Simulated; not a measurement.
## What other settings do to the phonons of ZnGeP2 (P-4m2)

Which inputs matter for the phonons of ZnGeP2 (P-4m2), and which break the run?

Program: an electronic-structure code. Level of theory: DFT LDA, scalar-relativistic, plane waves, PAW. Results are calculated unless marked as measured.

### Step 1. Set-up

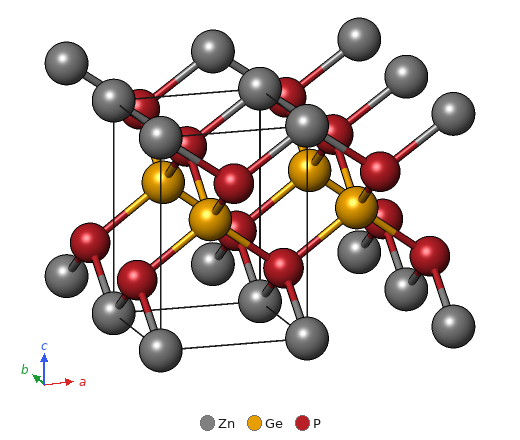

The cell as given, slightly off an axis (zinc grey, germanium orange, phosphorus red). 2×2×1 cells are drawn. Some periodic images of atoms are drawn too.

### Step 2. Linear response at the zone centre

The cell comes from relaxations at this level that are not shown. The zone centre is the only wavevector solved here; it holds the modes that light can see, as far as symmetry allows. No field response is asked.

The input, input.yaml:

```yaml
crystal:
  lattice:
    - [3.7696263083, 0.0, 0.0]
    - [0.0, 3.7696263083, 0.0]
    - [0.0, 0.0, 5.3924340553]
  atoms:
    - { symbol: Zn, position: [0.0, 0.0, 0.0] }
    - { symbol: Ge, position: [0.5, 0.5, 0.5] }
    - { symbol: P, position: [0.0, 0.5, 0.243657739] }
    - { symbol: P, position: [0.5, 0.0, 0.756342261] }
kpoints:
  mp_grid: { grid: [8, 8, 6] }
hamiltonian:
  xc: lda
scf:
  occupations: { method: gaussian, width: 0.01 }
output:
  eigenvalues: true
phonons:
  method: dfpt
```

Started as:

```sh
dft run input.yaml --threads 4 --pin off --max-ram 7168MiB --backend cpu --events-out ev --progress --plain --runs-dir out
```

Numbers of over 12 decimals in the logs are rounded to 6 here.

The log of the run:

```text
zone centre: on kpoints.mp_grid the ground state, and the responses unless they are solved on pairs of k-points, stand on 100 of the mesh's 384 k-points, reduced under 4 symmetry operations, with k and −k counted as one. Each operation leaves every solved displacement unchanged or reverses it
Engine: dft, aarch64-unknown-linux-gnu
Pseudopotentials: kind: paw
Pseudopotential: Zn, paw, valence charge 12, recommended cutoff 420 eV (normal), Zn.paw
Pseudopotential: Ge, paw, valence charge 14, recommended cutoff 420 eV (normal), Ge.paw
Pseudopotential: P, paw, valence charge 5, recommended cutoff 420 eV (normal), P.paw
Functional definition: SPW92
  exchange = slater_x
  correlation = pw_c
Crystal: 4 atoms, lattice volume = 76.627 Å³
Basis set: ecut = 420 eV, 1475 PW (Γ), exchange–correlation on 54×54×80 points (8 copies of the dense FFT grid, shifted against one another)
Bands: 22, of which v1, the nominal top of the filled ones, is band 18 counted from 1 (17 counted from 0)
Symmetry: 8 space group operations
k-points: 100 of 384 (irreducible under 4 space group operations, time reversal used)
Non-local potential: Zn, projectors of the file, l = 0: 2, l = 1: 2, l = 2: 3, l = 3: 1
Non-local potential: Ge, projectors of the file, l = 0: 2, l = 1: 2, l = 2: 3, l = 3: 1
Non-local potential: P, projectors of the file, l = 0: 2, l = 1: 2, l = 2: 2
PAW form: soft (Blöchl's): semilocal exchange-correlation on the pseudo side does not see the compensation charge
PAW frozen core: Zn, regenerated for the run's functional, and the local potential with it (the file was generated under x = pbe(κ = 0.804, μ = 0.219515), c = pbe(β = 0.066725))
PAW frozen core: Ge, regenerated for the run's functional, and the local potential with it (the file was generated under x = pbe(κ = 0.804, μ = 0.219515), c = pbe(β = 0.066725))
PAW frozen core: P, regenerated for the run's functional, and the local potential with it (the file was generated under x = pbe(κ = 0.804, μ = 0.219515), c = pbe(β = 0.066725))
PAW one-centre angular grid: Zn, 590 points (default); XC on 64 Gauss nodes
PAW one-centre angular grid: Ge, 590 points (default); XC on 64 Gauss nodes
PAW one-centre angular grid: P, 110 points (default); XC on 64 Gauss nodes
Initial density: superposition of atomic densities (neutral atoms: chi_scale 0, normalization atom), corrected by the library's trained network
Initial wavefunctions: pseudopotential atomic-orbital guess
Functional: x = slater, c = lda
SCF iter   1: F=—  HF=-8914.672211 eV  |F-HF|=—  |Δ(HF+E_count)|=         —  Δρ=5.27e-3  dr2=1.63e-2  ethr=1.77e-3  ⟨swp⟩=7.0  Hψ=11962  notcnv=0
preconditioner: auto → Resta (q_TF=auto, 2.406 Å⁻¹)  ε∞=4.0  [insulator: Δε(μ)=0.102 eV  Ē_g=14.645 eV  σ=0.010 eV  W_gap=1.00  n_scr=20 (ndim 8)  ℏωp=25.5 eV  f_vac=0.003  D(μ)=0.00/eV (n_scr^D=0)  ε∞_Penn≈4.0]
SCF iter   2: F=—  HF=-8914.665934 eV  |F-HF|=—  |Δ(HF+E_count)|=   6.28e-3  Δρ=2.73e-3  dr2=4.45e-3  ethr=4.53e-5  ⟨swp⟩=2.2  Hψ=3900  notcnv=0
SCF iter   3: F=—  HF=-8914.665298 eV  |F-HF|=—  |Δ(HF+E_count)|=   6.36e-4  Δρ=1.79e-3  dr2=1.39e-3  ethr=1.23e-5  ⟨swp⟩=3.0  Hψ=4630  notcnv=0
SCF iter   4: F=—  HF=-8914.664562 eV  |F-HF|=—  |Δ(HF+E_count)|=   7.36e-4  Δρ=3.12e-4  dr2=5.19e-5  ethr=3.87e-6  ⟨swp⟩=2.2  Hψ=3807  notcnv=0
SCF iter   5: F=—  HF=-8914.664571 eV  |F-HF|=—  |Δ(HF+E_count)|=   9.33e-6  Δρ=2.56e-4  dr2=2.76e-5  ethr=1.44e-7  ⟨swp⟩=2.0  Hψ=4080  notcnv=0
SCF iter   6: F=—  HF=-8914.664538 eV  |F-HF|=—  |Δ(HF+E_count)|=   3.35e-5  Δρ=5.24e-5  dr2=1.42e-6  ethr=7.66e-8  ⟨swp⟩=2.0  Hψ=3941  notcnv=0
SCF iter   7: F=—  HF=-8914.664537 eV  |F-HF|=—  |Δ(HF+E_count)|=   9.64e-7  Δρ=9.21e-6  dr2=7.68e-8  ethr=3.94e-9  ⟨swp⟩=2.0  Hψ=3997  notcnv=0
SCF iter   8: F=—  HF=-8914.664537 eV  |F-HF|=—  |Δ(HF+E_count)|=   1.68e-8  Δρ=3.55e-6  dr2=1.00e-8  ethr=2.13e-10  ⟨swp⟩=2.1  Hψ=3364  notcnv=0
SCF iter   9: F=—  HF=-8914.664537 eV  |F-HF|=—  |Δ(HF+E_count)|=   1.50e-9  Δρ=1.14e-6  dr2=4.73e-10  ethr=2.78e-11  ⟨swp⟩=2.0  Hψ=3298  notcnv=0
SCF iter  10: F=—  HF=-8914.664537 eV  |F-HF|=—  |Δ(HF+E_count)|=  6.55e-11  Δρ=2.44e-7  dr2=5.11e-11  ethr=1.31e-12  ⟨swp⟩=2.0  Hψ=3997  notcnv=0
SCF iter  11: F=-8914.664537 eV  HF=-8914.664537 eV  |F-HF|=1.82e-12  |Δ(HF+E_count)|=  1.09e-11  Δρ=3.53e-8  dr2=1.14e-12  ethr=1.00e-12  ⟨swp⟩=7.4  Hψ=11693  notcnv=0
SCF 1 converged in 11 iterations: F = -8914.664537 eV  dr2 = 1.14e-12
  greatest PAW one-centre occupation: 0.998 electrons in one spin orbital (limit 2), on the Ge atom at site 1 (counted from 0), in its partial waves of l = 2
DFPT response loops at Γ: preconditioner auto → Resta (q_TF=auto, 2.406 Å⁻¹)  ε∞=22.9 (no band partly filled); β = 1.00, the filter's whole step (`scf.mixing.beta` (0.50) is not read by the response loops at its default; to damp them type it under 1.00, their step now; it binds the ground state too); Broyden in place of MSR1
SCF converged after 11 iterations
Free energy (F): -8914.664537 eV
Harris-Foulkes:  -8914.664537 eV  (|F-HF|=1.82e-12)
Internal energy: -8914.664537 eV  (E = F + TS)
E sigma→0 (E₀):  -8914.664537 eV
Fermi energy:    7.894441 eV
--- Per-component energies (eV) ---
  E_band       = -135.484385
  E_kinetic    = 386.376636
  E_local      = -4580.558821  (includes V_loc(G=0)·N_el)
  E_nonlocal   = 1105.696605
  E_hartree    = 1960.684820
  E_xc         = -335.054693
  E_vxc        = -242.862987  (∫ρ·V_xc dr)
  E_paw        = -4774.145342  (= ΣΔE_a)
  E_vpaw       = -725.505351  (= ΣTr[D̂ρ^β])
  E_aug_tail   = -0.000090  (compensation charges beyond the density's cutoff)
  E_ewald      = -2681.363822
  E_core_change = 3.700171  (= ΣΔE_core)
  E_smearing   = -0.000000  (= −TS)
  E_closure    = -0.000000  (closes the sum)
  Σ components = -8914.664537   (vs F -8914.664537, Δ=0.00e0)
--- Band table (eV; the first three rows and the last of 100) ---
  k-point 0: bands = [... 14 lower, 4.3620, 7.6328, 7.8375, 7.8375, 8.1402, 8.6007, 10.5682, 11.0212]
  k-point 1: bands = [... 14 lower, 4.4704, 6.6394, 7.4624, 7.4624, 8.4973, 8.8550, 11.0951, 11.3611]
  k-point 2: bands = [... 14 lower, 4.7454, 5.2661, 6.7951, 6.7951, 8.6450, 9.1753, 11.2165, 12.0081]
  k-point 99: bands = [... 14 lower, 3.1537, 3.7411, 3.7411, 4.3201, 11.0621, 11.8358, 11.8358, 12.7830]
--- Phonons (Γ-DFPT): 7 representative perturbations + reference, on 100 of 384 k-points (Σ response iterations 23) ---
  k mesh reduced under 4 symmetry operations, with k and −k counted as one. Each operation leaves every solved displacement unchanged or reverses it
  ASR residual: 3.072e-5 → 0.000e0 eV/Å²; symmetrization residual: 3.218e-6 eV/Å²
  ASR residual per site (eV/Å²): 3.07e-5 1.30e-5 2.96e-5 2.96e-5
  Γ frequencies (cm⁻¹): 0.00 0.00 0.00 93.67 93.67 231.05 351.41 351.41 356.60 356.60 364.39 381.37
  non-analytic LO–TO correction: not included (Born effective charges unavailable; polar crystals: no LO–TO splitting at Γ)
```

Elapsed: 92 s, on 4 threads of Arm Neoverse N1, shared host; peak memory 0.91 GiB.

Reading the cycles: dr2 is the Hartree energy of the density residual (eV), the measure of convergence; HF is the Harris–Foulkes estimate of the energy, which meets the free energy F at convergence.

Numbers from this step:

- gap on the k-mesh: 0.1140 eV
- volume per atom: 19.16 Å³
- sum-rule residual before enforcement: 3.07e-5 eV/Å²
- point group: -42m
- highest optical mode at the zone centre (no LO-TO term): 381.4 cm⁻¹
- lowest optical zone-centre mode: 93.67 cm⁻¹

Without the LO-TO term. Patterns of degenerate modes are one choice out of their space. The modes at Γ (shares of kinetic energy by element, %):

```csv
mode,frequency (cm⁻¹),symmetry,Zn %,Ge %,P %
1,0.0,acoustic,33,36,31
2,0.0,acoustic,33,36,31
3,0.0,acoustic,33,36,31
4,93.7,E,41,36,23
5,93.7,E,41,36,23
6,231.1,B2,65,30,6
7,351.4,E,10,13,77
8,351.4,E,10,13,77
9,356.6,E,16,15,69
10,356.6,E,16,15,69
11,364.4,A1,0,0,100
12,381.4,B2,3,34,63
```

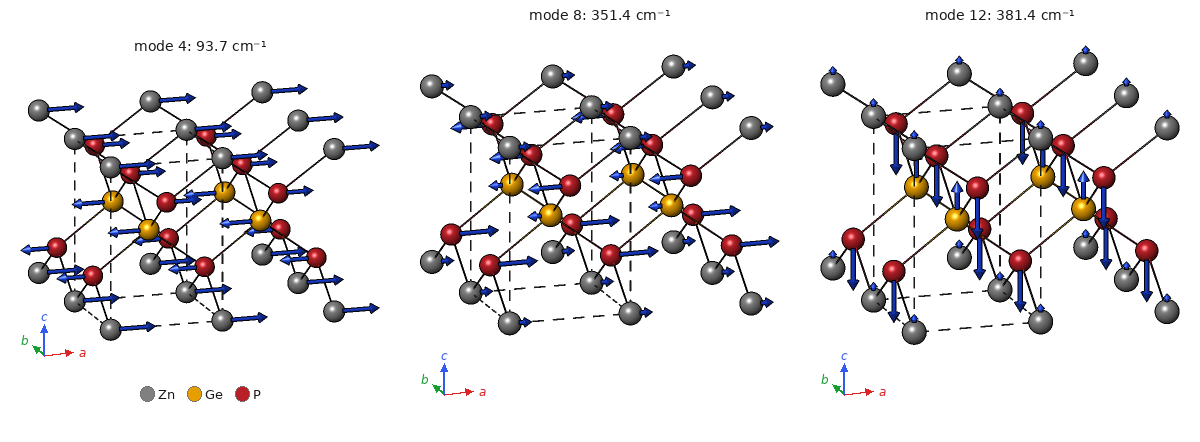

Displacement patterns of modes 4, 8 and 12 at Γ; arrows are exaggerated. 2×2×1 cells are drawn. Some periodic images of atoms are drawn too.

Before it was imposed, the acoustic sum rule was missed by 3.1e-5 eV/Å². Small misses are needed for a sound result but don't prove that mesh and cutoff are converged. The lowest optical mode is real, 93.7 cm⁻¹.

### Step 3. Test: a key typed from memory

The change under test: a key typed from memory. Against the base run the input also has a cap on SCF iterations.

Edit input.yaml of step 2 so:

```diff
@@ -16,2 +16,3 @@
   occupations: { method: gaussian, width: 0.01 }
+  max_iter: 70
 output:
@@ -20 +21,2 @@
   method: dfpt
+  dielectrics: [2, 2, 2]
```

The log of the run:

```text
Error: YAML parse error: error: line 22 column 3: unknown field `dielectrics`, expected one of method, supercell, amplitude, qpath, qmesh, interpolated_qmesh, qpoints, eigenvectors, temperatures, dr2_threshold, exx_dynamical_matrix_threshold, symmetry_images, mixed_precision, dielectric, raman, dynamical_quadrupoles, non_analytic_term, field_mesh, carrier_screening, isolated, response_accuracy, lo_to_directions, rigi [...]
  --> <input>:22:3
   |
20 | phonons:
21 |   method: dfpt
22 |   dielectrics: [2, 2, 2]
   |   ^ unknown field `dielectrics`, expected one of method, supercell, amplitude, qpath, qmesh, interpolated_qmesh, qpoints, eigenvectors, temperatures, dr2_threshold, exx_dynamical_matrix_threshold, symmetry_images, mixed_precision, dielectric, raman, dynamical_quadrupoles, non_analytic_term, field_mesh, carrier_screening, isolated, response_accuracy, lo_to_directions, rigid_motions, displaced_sites, displacement_patterns, masses, electron_phonon_deformation_potentials, third_order, lattice_thermal_conductivity, electrical_resistivity, superconductivity, electron_phonon_force_constants, electron_occupations, carrier_mobility, self_consistent, thermal_expansion, commensurate_couplings
```

Wall time 0.04 s (4 threads); peak memory 0.022 GiB.

The input was rejected at the start.

The program's message: “Error: YAML parse error: error: line 22 column 3: unknown field `dielectrics`, expected one of method, supercell, amplitude, qpath, qmesh, interpolated_qmesh, qpoints, eigenvectors, temperatures, dr2_ …”

A key was misspelt on purpose.

[end of part 1 of 2]

[Logs are printed without paths, hosts, clocks, repeated set-up lines and the standing remarks that a program may print on its own settings, such as how far it seeks lower states.]

[Hosts, paths, dates, database ids (printed as entryN), source tags and the programs' standing remarks are cut or masked in the printed files.]
